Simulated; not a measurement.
# SiO (singlet): PBE0, B3LYP, BHLYP over a scan of the distance Si1–O2, 6-31G, part 3 of 3

Gaussian basis; 6-31G, all electrons in the functionals. Earlier steps stand in the parts before.

## Step 25: BHLYP, 1.355 Å

Input file in.yaml:

```yaml
crystal:
  periodic: [false, false, false]
  atoms:
    - {symbol: Si, position_ang: [0.000000, 0.000000, 0.000000]}
    - {symbol: O, position_ang: [0.000000, 0.000000, 1.355000]}
basis:
  gaussian: {orbitals: 6-31G}
hamiltonian: {xc: {name: BHLYP}}
```

The run is started by

```console
dft run in.yaml --threads 1 --pin off --events-out ev --progress --plain --max-ram 2393MiB
```

The program printed, shortened:

```text
Functional definition: BHLYP
  name "BHLYP"
  cite "Becke, J. Chem. Phys. 98, 1372 (1993) doi:10.1063/1.464304"
  cite "Becke, Phys. Rev. A 38, 3098 (1988) doi:10.1103/PhysRevA.38.3098"
  cite "Lee, Yang & Parr, Phys. Rev. B 37, 785 (1988) doi:10.1103/PhysRevB.37.785"
[...]
218 factors; integrals over basis functions are off by at most 1.1e-4 eV
[...]
mean field -9919.46152820 eV, -364.5334875089 hartree, gradient 4.1e-5 eV, S^2 0.000000; 0 other end points of the search recorded, 0 dependent functions left out
reference -9919.46163530 eV, -364.5334914448 hartree; 11, 11 occupied and 11, 11 virtual orbitals, 218 factors
Total energy: -9919.46163530 eV, -364.5334914448 hartree
```

It took 0.24 s on 1 thread of Arm Neoverse V2, shared host.

## Step 26: BHLYP, 1.509 Å

Input file in.yaml:

```yaml
crystal:
  periodic: [false, false, false]
  atoms:
    - {symbol: Si, position_ang: [0.000000, 0.000000, 0.000000]}
    - {symbol: O, position_ang: [0.000000, 0.000000, 1.508831]}
basis:
  gaussian: {orbitals: 6-31G}
hamiltonian: {xc: {name: BHLYP}}
```

The command is unchanged.

The program printed, shortened:

```text
Functional definition: BHLYP
  name "BHLYP"
  cite "Becke, J. Chem. Phys. 98, 1372 (1993) doi:10.1063/1.464304"
  cite "Becke, Phys. Rev. A 38, 3098 (1988) doi:10.1103/PhysRevA.38.3098"
  cite "Lee, Yang & Parr, Phys. Rev. B 37, 785 (1988) doi:10.1103/PhysRevB.37.785"
[...]
216 factors; integrals over basis functions are off by at most 1.2e-4 eV
[...]
mean field -9921.12433298 eV, -364.5945944574 hartree, gradient 8.3e-6 eV, S^2 0.000000; 0 other end points of the search recorded, 0 dependent functions left out
reference -9921.12444118 eV, -364.5945984335 hartree; 11, 11 occupied and 11, 11 virtual orbitals, 216 factors
Total energy: -9921.12444118 eV, -364.5945984335 hartree
```

Run time: 0.24 s. Hardware: 1 thread of Arm Neoverse V2, shared host.

## Step 27: BHLYP, 1.679 Å

Input file in.yaml:

```yaml
crystal:
  periodic: [false, false, false]
  atoms:
    - {symbol: Si, position_ang: [0.000000, 0.000000, 0.000000]}
    - {symbol: O, position_ang: [0.000000, 0.000000, 1.679000]}
basis:
  gaussian: {orbitals: 6-31G}
magnetization: {spin_polarized: true, initial_magnetization: 0}
hamiltonian: {xc: {name: BHLYP}}
```

Launched as before.

The program printed, shortened:

```text
Functional definition: BHLYP
  name "BHLYP"
  cite "Becke, J. Chem. Phys. 98, 1372 (1993) doi:10.1063/1.464304"
  cite "Becke, Phys. Rev. A 38, 3098 (1988) doi:10.1103/PhysRevA.38.3098"
  cite "Lee, Yang & Parr, Phys. Rev. B 37, 785 (1988) doi:10.1103/PhysRevB.37.785"
[...]
215 factors; integrals over basis functions are off by at most 1.3e-4 eV
[...]
mean field -9920.97694206 eV, -364.5891779410 hartree, gradient 9.0e-6 eV, S^2 0.000000; 1 other end points of the search recorded, 0 dependent functions left out
reference -9920.97705037 eV, -364.5891819215 hartree; 11, 11 occupied and 11, 11 virtual orbitals, 215 factors
Total energy: -9920.97705037 eV, -364.5891819215 hartree
```

Wall time 0.6 s (1 thread of Arm Neoverse V2, shared host).

From the report: ⟨S²⟩ of the determinant 0.000 (pure singlet: 0.00).

From 1.509 Å: +3.4 kcal/mol.

## Step 28: BHLYP, 1.878 Å

Edit in.yaml of step 27 so:

```diff
@@ -4,3 +4,3 @@
     - {symbol: Si, position_ang: [0.000000, 0.000000, 0.000000]}
-    - {symbol: O, position_ang: [0.000000, 0.000000, 1.679000]}
+    - {symbol: O, position_ang: [0.000000, 0.000000, 1.878000]}
 basis:
```

The command is unchanged.

The program printed, shortened:

```text
Functional definition: BHLYP
  name "BHLYP"
  cite "Becke, J. Chem. Phys. 98, 1372 (1993) doi:10.1063/1.464304"
  cite "Becke, Phys. Rev. A 38, 3098 (1988) doi:10.1103/PhysRevA.38.3098"
  cite "Lee, Yang & Parr, Phys. Rev. B 37, 785 (1988) doi:10.1103/PhysRevB.37.785"
[...]
215 factors; integrals over basis functions are off by at most 1.8e-4 eV
[...]
mean field -9919.73770833 eV, -364.5436369413 hartree, gradient 8.6e-6 eV, S^2 0.269598; 7 other end points of the search recorded, 0 dependent functions left out
reference -9919.73781120 eV, -364.5436407218 hartree; 11, 11 occupied and 11, 11 virtual orbitals, 215 factors
Total energy: -9919.73781120 eV, -364.5436407218 hartree
```

Run time: 1.6 s. Hardware: 1 thread of Arm Neoverse V2, shared host.

From the report: ⟨S²⟩ of the determinant 0.270 (pure singlet: 0.00).

From 1.509 Å: +32.0 kcal/mol.

## Step 29: BHLYP, 2.077 Å

Edit in.yaml of step 28 so:

```diff
@@ -4,3 +4,3 @@
     - {symbol: Si, position_ang: [0.000000, 0.000000, 0.000000]}
-    - {symbol: O, position_ang: [0.000000, 0.000000, 1.878000]}
+    - {symbol: O, position_ang: [0.000000, 0.000000, 2.077000]}
 basis:
```

Launched as before.

The program printed, shortened:

```text
Functional definition: BHLYP
  name "BHLYP"
  cite "Becke, J. Chem. Phys. 98, 1372 (1993) doi:10.1063/1.464304"
  cite "Becke, Phys. Rev. A 38, 3098 (1988) doi:10.1103/PhysRevA.38.3098"
  cite "Lee, Yang & Parr, Phys. Rev. B 37, 785 (1988) doi:10.1103/PhysRevB.37.785"
[...]
215 factors; integrals over basis functions are off by at most 2.1e-4 eV
[...]
mean field -9918.61185810 eV, -364.5022627087 hartree, gradient 1.0e-5 eV, S^2 0.801985; 6 other end points of the search recorded, 0 dependent functions left out
reference -9918.61196298 eV, -364.5022665627 hartree; 11, 11 occupied and 11, 11 virtual orbitals, 215 factors
Total energy: -9918.61196298 eV, -364.5022665627 hartree
```

Wall time 1.6 s (1 thread of Arm Neoverse V2, shared host).

From the report: ⟨S²⟩ of the determinant 0.802 (pure singlet: 0.00). The determinant is far from a pure spin state, so its energy mixes those of several spin states (harmless only where they are near-degenerate, as at dissociation).

From 1.509 Å: +57.9 kcal/mol.

## Step 30: BHLYP, 2.383 Å

Edit in.yaml of step 29 so:

```diff
@@ -4,3 +4,3 @@
     - {symbol: Si, position_ang: [0.000000, 0.000000, 0.000000]}
-    - {symbol: O, position_ang: [0.000000, 0.000000, 2.077000]}
+    - {symbol: O, position_ang: [0.000000, 0.000000, 2.383000]}
 basis:
```

Launched as before.

The program printed, shortened:

```text
Functional definition: BHLYP
  name "BHLYP"
  cite "Becke, J. Chem. Phys. 98, 1372 (1993) doi:10.1063/1.464304"
  cite "Becke, Phys. Rev. A 38, 3098 (1988) doi:10.1103/PhysRevA.38.3098"
  cite "Lee, Yang & Parr, Phys. Rev. B 37, 785 (1988) doi:10.1103/PhysRevB.37.785"
[...]
215 factors; integrals over basis functions are off by at most 2.2e-4 eV
[...]
mean field -9917.29922421 eV, -364.4540243029 hartree, gradient 2.5e-5 eV, S^2 1.108838; 11 other end points of the search recorded, 0 dependent functions left out
reference -9917.29932771 eV, -364.4540281065 hartree; 11, 11 occupied and 11, 11 virtual orbitals, 215 factors
Total energy: -9917.29932771 eV, -364.4540281065 hartree
```

Run time: 1.6 s. Hardware: 1 thread of Arm Neoverse V2, shared host.

From the report: ⟨S²⟩ of the determinant 1.109 (pure singlet: 0.00). The determinant is far from a pure spin state, so its energy mixes those of several spin states (harmless only where they are near-degenerate, as at dissociation).

From 1.509 Å: +88.2 kcal/mol.

## Step 31: BHLYP, 2.770 Å

Edit in.yaml of step 30 so:

```diff
@@ -4,3 +4,3 @@
     - {symbol: Si, position_ang: [0.000000, 0.000000, 0.000000]}
-    - {symbol: O, position_ang: [0.000000, 0.000000, 2.383000]}
+    - {symbol: O, position_ang: [0.000000, 0.000000, 2.770000]}
 basis:
```

Same command.

The program printed, shortened:

```text
Functional definition: BHLYP
  name "BHLYP"
  cite "Becke, J. Chem. Phys. 98, 1372 (1993) doi:10.1063/1.464304"
  cite "Becke, Phys. Rev. A 38, 3098 (1988) doi:10.1103/PhysRevA.38.3098"
  cite "Lee, Yang & Parr, Phys. Rev. B 37, 785 (1988) doi:10.1103/PhysRevB.37.785"
[...]
215 factors; integrals over basis functions are off by at most 2.9e-4 eV
[...]
mean field -9916.41930124 eV, -364.4216877301 hartree, gradient 3.0e-6 eV, S^2 1.596606; 9 other end points of the search recorded, 0 dependent functions left out
reference -9916.41941033 eV, -364.4216917390 hartree; 11, 11 occupied and 11, 11 virtual orbitals, 215 factors
Total energy: -9916.41941033 eV, -364.4216917390 hartree
```

Run time: 2.9 s. Hardware: 1 thread of Arm Neoverse V2, shared host.

From the report: ⟨S²⟩ of the determinant 1.597 (pure singlet: 0.00). The determinant is far from a pure spin state, so its energy mixes those of several spin states (harmless only where they are near-degenerate, as at dissociation).

From 1.509 Å: +108.5 kcal/mol.

## Step 32: BHLYP, 3.259 Å

Edit in.yaml of step 31 so:

```diff
@@ -4,3 +4,3 @@
     - {symbol: Si, position_ang: [0.000000, 0.000000, 0.000000]}
-    - {symbol: O, position_ang: [0.000000, 0.000000, 2.770000]}
+    - {symbol: O, position_ang: [0.000000, 0.000000, 3.259000]}
 basis:
```

Launched as before.

The program printed, shortened:

```text
Functional definition: BHLYP
  name "BHLYP"
  cite "Becke, J. Chem. Phys. 98, 1372 (1993) doi:10.1063/1.464304"
  cite "Becke, Phys. Rev. A 38, 3098 (1988) doi:10.1103/PhysRevA.38.3098"
  cite "Lee, Yang & Parr, Phys. Rev. B 37, 785 (1988) doi:10.1103/PhysRevB.37.785"
[...]
215 factors; integrals over basis functions are off by at most 2.4e-4 eV
[...]
mean field -9915.99608309 eV, -364.4061347499 hartree, gradient 1.9e-6 eV, S^2 1.856780; 11 other end points of the search recorded, 0 dependent functions left out
reference -9915.99618915 eV, -364.4061386475 hartree; 11, 11 occupied and 11, 11 virtual orbitals, 215 factors
Total energy: -9915.99618915 eV, -364.4061386475 hartree
```

Run time: 3.5 s. Hardware: 1 thread of Arm Neoverse V2, shared host.

From the report: ⟨S²⟩ of the determinant 1.857 (pure singlet: 0.00). The determinant is far from a pure spin state, so its energy mixes those of several spin states (harmless only where they are near-degenerate, as at dissociation).

From 1.509 Å: +118.3 kcal/mol.

## Step 33: BHLYP, 4.140 Å

Edit in.yaml of step 32 so:

```diff
@@ -4,3 +4,3 @@
     - {symbol: Si, position_ang: [0.000000, 0.000000, 0.000000]}
-    - {symbol: O, position_ang: [0.000000, 0.000000, 3.259000]}
+    - {symbol: O, position_ang: [0.000000, 0.000000, 4.140000]}
 basis:
```

Same command.

The program printed, shortened:

```text
Functional definition: BHLYP
  name "BHLYP"
  cite "Becke, J. Chem. Phys. 98, 1372 (1993) doi:10.1063/1.464304"
  cite "Becke, Phys. Rev. A 38, 3098 (1988) doi:10.1103/PhysRevA.38.3098"
  cite "Lee, Yang & Parr, Phys. Rev. B 37, 785 (1988) doi:10.1103/PhysRevB.37.785"
[...]
215 factors; integrals over basis functions are off by at most 4.1e-4 eV
[...]
mean field -9915.78336035 eV, -364.3983173334 hartree, gradient 3.8e-6 eV, S^2 1.984438; 9 other end points of the search recorded, 0 dependent functions left out
reference -9915.78348233 eV, -364.3983218162 hartree; 11, 11 occupied and 11, 11 virtual orbitals, 215 factors
Total energy: -9915.78348233 eV, -364.3983218162 hartree
```

Run time: 3.2 s. Hardware: 1 thread of Arm Neoverse V2, shared host.

From the report: ⟨S²⟩ of the determinant 1.984 (pure singlet: 0.00). The determinant is far from a pure spin state, so its energy mixes those of several spin states (harmless only where they are near-degenerate, as at dissociation).

From 1.509 Å: +123.2 kcal/mol.

## Step 34: BHLYP, 5.171 Å

Edit in.yaml of step 33 so:

```diff
@@ -4,3 +4,3 @@
     - {symbol: Si, position_ang: [0.000000, 0.000000, 0.000000]}
-    - {symbol: O, position_ang: [0.000000, 0.000000, 4.140000]}
+    - {symbol: O, position_ang: [0.000000, 0.000000, 5.171000]}
 basis:
```

Same command.

The program printed, shortened:

```text
Functional definition: BHLYP
  name "BHLYP"
  cite "Becke, J. Chem. Phys. 98, 1372 (1993) doi:10.1063/1.464304"
  cite "Becke, Phys. Rev. A 38, 3098 (1988) doi:10.1103/PhysRevA.38.3098"
  cite "Lee, Yang & Parr, Phys. Rev. B 37, 785 (1988) doi:10.1103/PhysRevB.37.785"
[...]
215 factors; integrals over basis functions are off by at most 1.4e-4 eV
[...]
mean field -9915.75091838 eV, -364.3971251132 hartree, gradient 1.8e-6 eV, S^2 2.001965; 13 other end points of the search recorded, 0 dependent functions left out
reference -9915.75104722 eV, -364.3971298478 hartree; 11, 11 occupied and 11, 11 virtual orbitals, 215 factors
Total energy: -9915.75104722 eV, -364.3971298478 hartree
```

Run time: 9 s. Hardware: 1 thread of Arm Neoverse V2, shared host.

From the report: ⟨S²⟩ of the determinant 2.002 (pure singlet: 0.00). The determinant is far from a pure spin state, so its energy mixes those of several spin states (harmless only where they are near-degenerate, as at dissociation).

From 1.509 Å: +123.9 kcal/mol.

## Step 35: Against the wave-function levels

The yardstick is full CI for this spin, exact in this basis with these frozen cores. It comes from earlier runs at the same points. Energies in kcal/mol, counted from 1.509 Å; blanks weren't run or aren't comparable.

```
level  1.225 Å  1.355 Å  1.509 Å  1.679 Å  1.878 Å  2.077 Å  2.383 Å  2.770 Å  3.259 Å  4.140 Å  5.171 Å
  FCI    147.8     45.8      0.0     -5.2     13.0     38.7     75.1    106.1    124.2    131.8    133.1
 PBE0    140.0     41.6      0.0     -0.2     24.8     55.5     90.8    117.2    130.8    138.2    139.7
B3LYP    140.4     42.0      0.0     -1.0     22.9     53.6     90.6    118.5    134.0    143.0    145.4
BHLYP    134.1     38.3      0.0      3.4     32.0     57.9     88.2    108.5    118.3    123.2    123.9
```

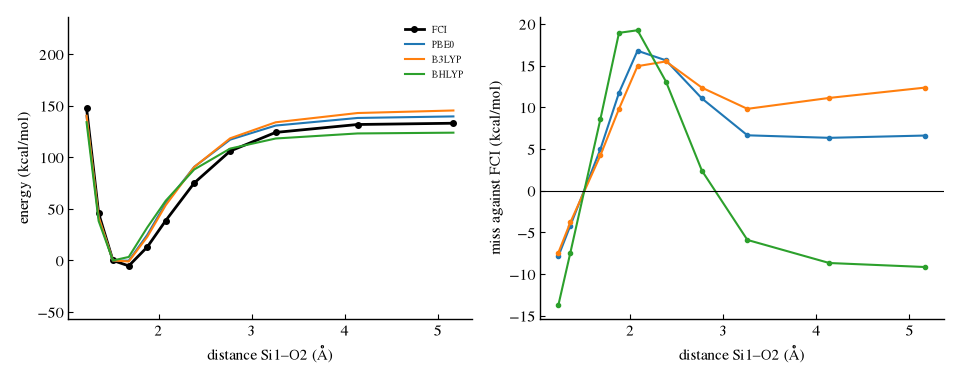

Left: the curves (the axis may cut off levels that run far away). Right: misses against FCI, in the same colours.

Largest miss and mean time a point (FCI took 54 s a point; shared hosts):

```
level  largest miss (kcal/mol)    where  time a point
 PBE0                    +16.8  2.077 Å           2 s
B3LYP                    +15.5  2.383 Å         2.9 s
BHLYP                    +19.2  2.077 Å         2.3 s
```

## Step 36: Results

What follows sums up all 3 parts.

```
             quantity                     value
span of the FCI curve            153.1 kcal/mol
   largest miss, PBE0  +16.8 kcal/mol (2.077 Å)
  largest miss, B3LYP  +15.5 kcal/mol (2.383 Å)
  largest miss, BHLYP  +19.2 kcal/mol (2.077 Å)
```

In words: Of the functionals, B3LYP keep the smallest largest miss at the points compared (at most 15.5 kcal/mol) and BHLYP strays most (19.2 kcal/mol, at 2.077 Å). PBE0, B3LYP, BHLYP clearly break the spin symmetry at some points (⟨S²⟩ up to 2.00 above the pure value), so energy there is bought with a mixed spin. Functionals and the yardstick converge differently with the basis, so part of each miss in 6-31G is the basis.
